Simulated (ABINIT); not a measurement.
System: HfO₂, space group P4_2/nmc (No. 137).

Input file:
```
# Datasets: one volume each
ndtset 7
getwfk -1
scalecart1 3*0.9795861087
scalecart2 3*0.9864848297
scalecart3 3*0.9932883884
scalecart4 3*1.0000000000
scalecart5 3*1.0066227096
scalecart6 3*1.0131594038
scalecart7 3*1.0196128224

# Pseudopotentials
pp_dirpath "./"
pseudos "Hf.GGA_PBE-JTH.xml, O.GGA_PBE-JTH.xml"

# Structure
acell 6.7236820798 6.7236820798 9.7734012415
rprim
     1.0000000000     0.0000000000     0.0000000000
     0.0000000000     1.0000000000     0.0000000000
     0.0000000000     0.0000000000     1.0000000000
ntypat 2
znucl 72 8
natom 6
typat 1 1 2 2 2 2
xred
     0.0000000000     0.0000000000     0.0000000000
     0.5000000000     0.5000000000     0.5000000000
     0.0000000000     0.5000000000     0.1972078800
     0.5000000000     0.0000000000     0.3027921200
     0.5000000000     0.0000000000     0.8027921200
     0.0000000000     0.5000000000     0.6972078800

# Plane-wave basis
ecut 23.0
pawecutdg 45.0
pawxcdev 0

# k points
kptopt 1
ngkpt 8 8 5
nshiftk 1
shiftk 0.0 0.0 0.0

# Exchange and correlation
ixc 11

# Bands and occupations
nband 29
occopt 3
tsmear 0.05 eV

# SCF cycle
nstep 100
tolvrs 1.0e-9

# Output
iomode 3
prtwf 1
prtden 0
prteig 0
prtebands 0
enunit 2
```

Launched with:
```bash
abinit run.abi > log 2>&1
```

Computed with ABINIT 10.8.3: plane-wave DFT, no spin polarisation; energies at scaled volumes of the given cell, shape and fractions fixed, counted from the fit's minimum, third-order Birch-Murnaghan fit. Level: PBE.

| setting | value |
| --- | --- |
| k mesh | 8×8×5 |
| occupations | Fermi–Dirac |
| smearing width | 0.05 eV |
| potentials | JTH PAW PBE v2.0 |
| wave cutoff | 625.9 eV |
| program settings | ecut fine grid 1224.51 eV |

Predict the energy and pressure against volume. The volume takes the values 10.26, 10.48, 10.69, 10.91, 11.13, 11.35, 11.57 Å³/atom.

A third-order Birch–Murnaghan fit gives V0 = 11.22 Å³/atom, B0 = 243 GPa and B′ = 4.3. The energy is 74.10 meV/atom at volume 10.26 Å³/atom and 7.49 meV/atom at 11.57 Å³/atom; the lowest computed point is at volume 11.13 Å³/atom (0.61 meV/atom). The pressure falls from 26.09 GPa at volume 10.26 Å³/atom to −7.26 GPa at 11.57 Å³/atom, and changes sign near 11.21 Å³/atom.

```tsv
volume (Å³/atom)	energy (meV/atom)	pressure (GPa)
10.26	74.10	26.09
10.48	42.84	18.97
10.69	20.75	12.59
10.91	6.94	6.83
11.13	0.61	1.64
11.35	1.02	-3.05
11.57	7.49	-7.26
```

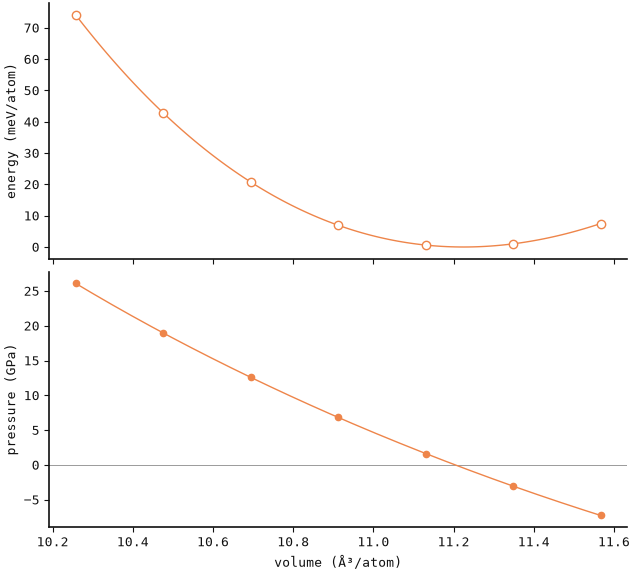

Caveats: pressures at fixed basis lie under the slope of the energies; shape and atomic fractions are frozen while scaling, which makes layered, chain and framework solids too stiff.

Cost: the PBE equation of state behind this (6 atoms in its input) needed 12 min (wall time) on one thread of Arm Neoverse V1. The host was shared with other jobs, which can slow a run.
